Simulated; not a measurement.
## Electronic structure of SmCd in real space

```
CELL_PARAMETERS angstrom
3.82062 0.00000 0.00000
0.00000 3.82062 0.00000
0.00000 0.00000 3.82062
ATOMIC_POSITIONS crystal
Sm 0.50000 0.50000 0.50000
Cd 0.00000 0.00000 0.00000
```

Space group Pm-3m; computed pressure about 3 GPa in this cell; the SCF solution may not be the lowest one; no Hubbard U on the f states and no spin–orbit coupling; the program warned that an open shell was started evenly filled; spin-polarised.

Computed with Kohn-Sham DFT of a periodic cell, PBE, built-in PAW.

The density is the valence pseudo-density of a PAW calculation; it isn't the true density close to the nuclei.

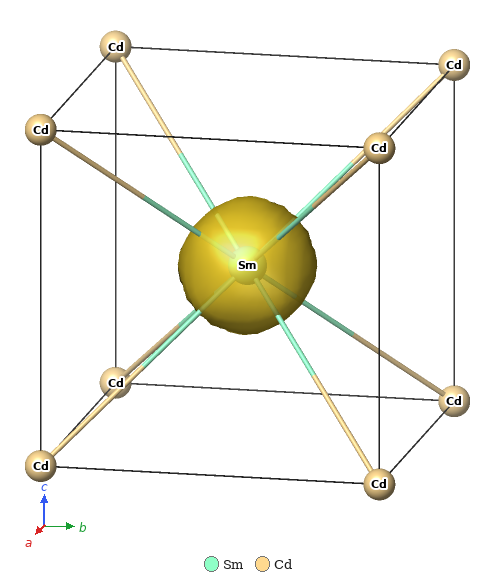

Figure 1. Isosurface of the magnetisation density (up minus down) at +0.6 e/Å³ (yellow), seen slightly off an axis. Sticks mark near contacts.

### Which atoms carry the moments, and with what signs?

The spin density sits on Sm: +5.7 μB in one cell of 2 atoms: parallel moments, as they must be, since the calculation's own cell holds one magnetic site. The cell of the calculation (2 atoms) carries 5.9 μB of net spin moment.

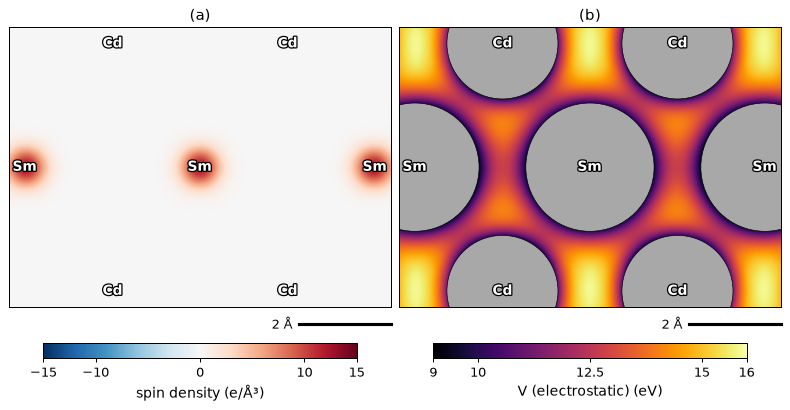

Figure 2. (a) magnetisation density (up minus down); (b) electrostatic potential energy of an electron on the (011̄) plane of the conventional cell. Grey discs cover the atomic cores in the potential map.

### What do the fields say about this system?

The plane passes through Sm and Cd nuclei. The spin density sits on Sm: +5.7 μB in one cell of 2 atoms: parallel moments, as they must be, since the calculation's own cell holds one magnetic site. The cell of the calculation (2 atoms) carries 5.9 μB of net spin moment. Outside the cores the potential energy rises away from the atoms and is highest about 1.9 Å from the nearest atoms; its zero is arbitrary.

The PBE single point behind this (2 atoms in its input) needed 11 s of wall time on 2 threads of Intel Xeon at 2.7 GHz, with a peak memory of 0.39 GiB. The command was `dft run input.yaml --threads 2 --pin off --max-ram 5120MiB --backend cpu --events-out ev --progress --plain --runs-dir out`. The host was shared with other jobs. The program was a development build.
